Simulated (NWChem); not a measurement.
# CH4O (methanol) at r2SCAN/def2-TZVP

Wanted: energy and forces of CH4O (methanol). 

The calculation is run with NWChem 7.3.0.

1 further run of the same task is left out (set aside as unsound or not needed).

## 1. The system as given

The species is CH4O (6 atoms), meant as a singlet with charge 0. SMILES: `CO`. The shape is that of a PBE0-D4/def2-TZVP optimisation.

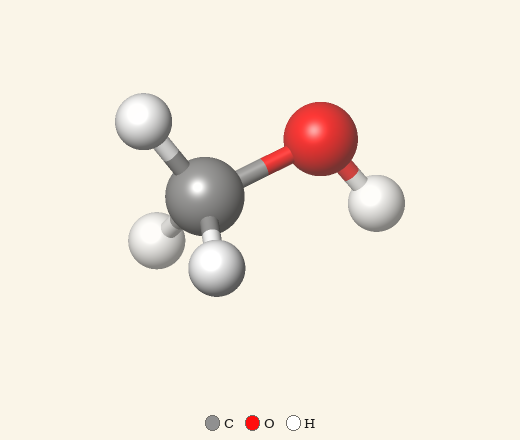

Viewed from a chosen angle; carbon grey, oxygen red, hydrogen white.

## 2. Energy and gradient at r2SCAN/def2-TZVP

File run.py:

```python
from ase import Atoms
from ase.calculators.nwchem import NWChem

mol = Atoms(['C', 'O', 'H', 'H', 'H', 'H'], positions=[
    [-0.088400, -0.207400, -0.275700],
    [-0.165000, 0.316500, 1.030100],
    [-0.864700, -0.968400, -0.360900],
    [0.878800, -0.683600, -0.479200],
    [-0.272700, 0.554400, -1.043400],
    [0.512100, 0.988500, 1.129100],
])

calc = NWChem(
    label='mol',
    theory='dft',
    memory='2200 mb',
    basis='def2-TZVP',
    basispar='spherical bse',
    dft={'xc': 'r2scan', 'mult': '1', 'grid': 'xfine', 'convergence': 'energy 1e-08', 'iterations': '100', 'mulliken': None},
)
mol.calc = calc

forces = mol.get_forces()
print("Total energy (eV):", round(mol.get_potential_energy(), 6))
print("forces (eV/A):")
for s, f in zip(mol.symbols, forces):
    print(f"{s:2s} {f[0]:10.5f} {f[1]:10.5f} {f[2]:10.5f}")
print("dipole (e A):", mol.get_dipole_moment().round(4))
```

On the command line:

```console
$ export ASE_NWCHEM_COMMAND="nwchem PREFIX.nwi > PREFIX.nwo"
$ python run.py
```

**Question.** What will come out? Wanted: total energy; dipole moment; HOMO energy; LUMO energy; HOMO–LUMO gap; largest force on an atom.

Answer, from the run:

At r2SCAN/def2-TZVP:

```
                quantity          value
            total energy  -115.70284 Eh
           dipole moment         1.64 D
             HOMO energy       -6.52 eV
             LUMO energy        1.08 eV
           HOMO–LUMO gap        7.60 eV
largest force on an atom     0.343 eV/Å
```

What this shows: The largest force is 0.34 eV/Å: the shape isn't a stationary point for this species at this level. The measured dipole moment is 1.70 D (NIST CCCBDB); the computed value is 0.06 D (3 %) too low.

**Sources of the measured values.**

NIST CCCBDB quotes, for the gas: dipole moment 1.7 D.

Cost: the NWChem run behind this (6 atoms in its input) took 35 s of wall time on one thread of Intel Xeon Platinum 8488C (Sapphire Rapids). The host was shared with other jobs.
